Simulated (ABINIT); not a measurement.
**RbCl (Fm-3m): how ε∞ follows the gap**

The empty bands of RbCl (Fm-3m) are shifted up rigidly by Δ, and ε∞ is computed for each shift.

Cell: a, b, c = 4.630, 4.630, 4.630 Å (primitive vectors), 2 atoms.

Method: ABINIT 10.8.3, PBE, independent particles, k-mesh 9×9×9, Lorentzian half width 0.04 eV.

Launch of the response step: `optic optic.abi`. The series took 45 s in all, its band step included, on 4 threads of Arm Neoverse V2, with other jobs on the host.

| Δ (eV) | ε∞ |
| --- | --- |
| 0.00 | 2.598 |
| 0.40 | ? |
| 0.80 | 2.484 |
| 1.20 | 2.434 |
| 1.60 | 2.387 |
| 2.00 | 2.343 |

With one effective transition at E₀ and fixed dipole strength, ε∞ − 1 = A/(E₀ + Δ), so 1/(ε∞ − 1) is linear in Δ.

Working, on the rows shown:

| x = Δ (eV) | y = 1/(ε∞ − 1) |
| --- | --- |
| 0 | 0.625782 |
| 0.8 | 0.673854 |
| 1.2 | 0.69735 |
| 1.6 | 0.720981 |
| 2 | 0.744602 |

Means: x̄ = 1.12, ȳ = 0.69251. Σ(x − x̄)(y − ȳ) = 0.1406, Σ(x − x̄)² = 2.368. Slope = 0.1406 / 2.368 = 0.05937; intercept = ȳ − slope · x̄ = 0.62601. Turned back into ε∞, the line misses the rows shown by at most 0.00075.

Task: Fill in the last column of the withheld row.

Result: At x = 0.4 the line gives y = 0.64976, that is 2.539. The run gave 2.538, so the interpolation is off by 0.001, 0.4 % of the range in the table.

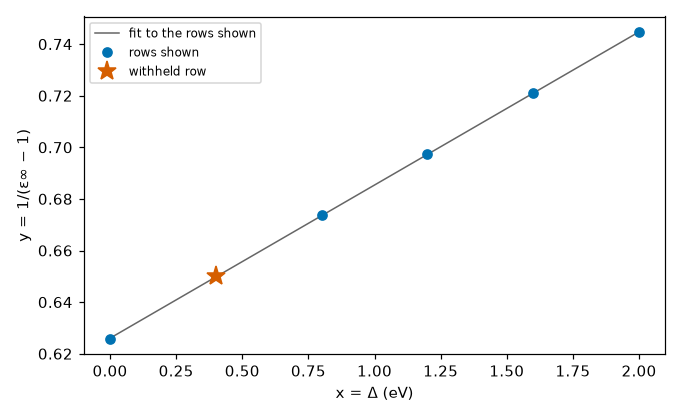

Refitted with all rows, the slope is 0.05928 and the intercept 0.62618. These give E₀ = intercept/slope = 10.6 eV, far above the least direct gap of 5.05 eV: most of the screening comes from transitions well over the edge. Over the first step ε∞ falls by 6 % per eV. The cell comes from an older database entry, whose edges can be off by a per cent or so. Excitons are left out and so are local fields; PBE gaps are as a rule too small. The values come from a sum over the points of one k-mesh and carry its error, which grows as the direct gap shrinks. Spin-orbit coupling is left out.
